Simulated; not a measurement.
# The band structure of ZnO

Zincite (ZnO), hexagonal, space group P6₃mc (No. 186), with a = 3.251 Å and c = 5.184 Å. The plot shows bands calculated with the r²SCAN functional (a plane-wave cutoff of 600 eV and 9 × 9 × 4 k-points). Dots are the computed points. Zero is the top of the valence band.

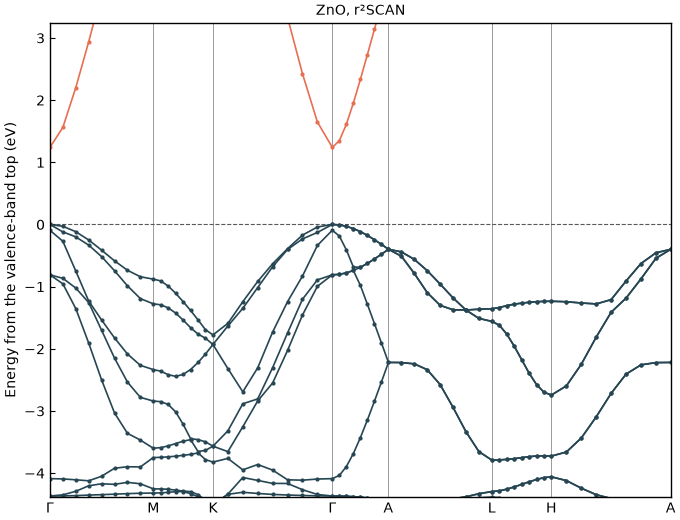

Both band edges lie at Γ on this path. The smallest gap on the path, 1.24 eV, is a vertical one to within 0.01 eV.

```
point  highest filled (eV)  lowest empty (eV)  difference (eV)
    Γ                 0.00               1.24             1.24
    M                −0.88               6.41             7.29
    K                −1.78               8.25            10.02
    A                −0.40               3.94             4.34
    L                −1.36               6.29             7.65
    H                −1.23               8.55             9.78
```

Some of these levels lie outside the frame of the plot.

Measured cost: 31 s on 4 threads of Intel Xeon at 2.50GHz (Skylake/Cascade Lake), shared host (SCF, dense-mesh levels and bands, from a saved state, r2SCAN, ZnO, 4 atoms, k-mesh 9×9×4, cutoff 600 eV, dense mesh 18×18×8). The earlier runs whose files it reads are not counted.
